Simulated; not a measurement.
# CHOS (charge +1): single-point calculation

- system: CHOS, charge +1
- method: RKS wB97M-V/def2-TZVPP

The geometry comes from this level: PBE0-D4/def2-TZVP.

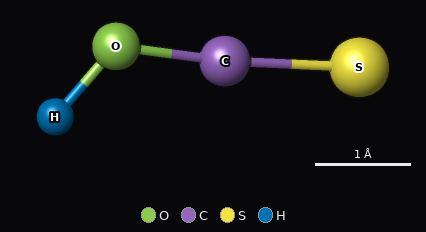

**Figure 1.** The structure as given in the input (ball-and-stick view, seen at a tilt). Bond lengths as drawn: C–O 1.23 Å, C–S 1.49 Å and H–O 0.98 Å.

Input:
```yaml
crystal:
  periodic: [false, false, false]
  atoms:
    - {symbol: O, position_ang: [0.293555, -0.070392, -0.852733]}
    - {symbol: C, position_ang: [0.196238, -0.205335, 0.362942]}
    - {symbol: S, position_ang: [0.182889, -0.445718, 1.837536]}
    - {symbol: H, position_ang: [-0.357827, 0.487679, -1.329453]}
basis:
  gaussian: {orbitals: def2-TZVPP}
total_charge: 1
hamiltonian: {xc: {name: wB97M-V}}
```

Run on 2 threads of Arm Neoverse V2, 23 GiB of memory available, shared host.

Command:
```bash
dft run in.yaml --threads 2 --pin off --events-out ev --progress --plain --max-ram 4352MiB
```

Output:
```
Functional definition: wB97M-V
  name "wB97M-V"
  cite "Mardirossian & Head-Gordon, J. Chem. Phys. 144, 214110 (2016) doi:10.1063/1.4952647"
  cite "Becke, J. Chem. Phys. 107, 8554 (1997) doi:10.1063/1.475007"
  cite "Vydrov & Van Voorhis, J. Chem. Phys. 133, 244103 (2010) doi:10.1063/1.3521275"
  # Of w^i u^j: cxij and so on, Table III.
  parameter omega = 0.3/bohr
  parameter cx = 0.15
  parameter cx01 = 1.007
  parameter cx10 = 0.259
  parameter css00 = 0.443
  parameter css04 = -1.437
  parameter css10 = -4.535
  parameter css20 = -3.390
  parameter css43 = 4.278
  parameter cos00 = 1.000
  parameter cos10 = 1.358
  parameter cos20 = 2.924
  parameter cos21 = -8.812
  parameter cos60 = -1.390
  parameter cos61 = 9.142
  parameter b = 6.0
  parameter c = 0.01
  gx(w, u) = 1 - cx + cx01*u + cx10*w
  gss(w, u) = css00 + css04*u^4 + css10*w + css20*w^2 + css43*w^4*u^3
  gos(w, u) = cos00 + cos10*w + (cos20 + cos21*u)*w^2 + (cos60 + cos61*u)*w^6
  exchange = spin_sum(e_x_unif_sr(omega)*gx(b97_w, b97_u_x)) + cx*exact_x_sr(omega) + exact_x_lr(omega)
  correlation = spin_sum(e_c_pw_mod_same_spin*gss(b97_w, b97_u_same))
      + integral(e_c_pw_mod_opposite_spin*gos(b97_w_opposite, b97_u_opposite)) + vv10(b, c)
681 factors; their error is unknown
130 factors; integrals over basis functions are off by at most 1.8e-5 eV
mean field evaluation 1: about -13919.3226 eV, gradient 6.6e1 eV
mean field evaluation 2: about -13912.9962 eV, gradient 8.5e1 eV
mean field evaluation 4: about -13926.4925 eV, gradient 2.0e0 eV
mean field evaluation 8: about -13926.5111 eV, gradient 2.3e-1 eV
mean field evaluation 16: about -13926.5112 eV, gradient 3.1e-5 eV
mean field -13926.51122903 eV, -511.7898479386 hartree, gradient 3.1e-5 eV, S^2 0.000000; 0 other end points of the search recorded, 0 dependent functions left out
reference -13926.51126000 eV, -511.7898490767 hartree; 15, 15 occupied and 103, 103 virtual orbitals, 681 factors
Total energy: -13926.51126000 eV, -511.7898490767 hartree
```

Results in brief:

| quantity | value |
| --- | --- |
| outcome | converged |
| total energy | −13926.5113 eV |
| SCF solution under orbital rotations | stable |
| wall time | 3.3 s (CPU time 6.3 s) |
| peak memory | 0.21 GiB |
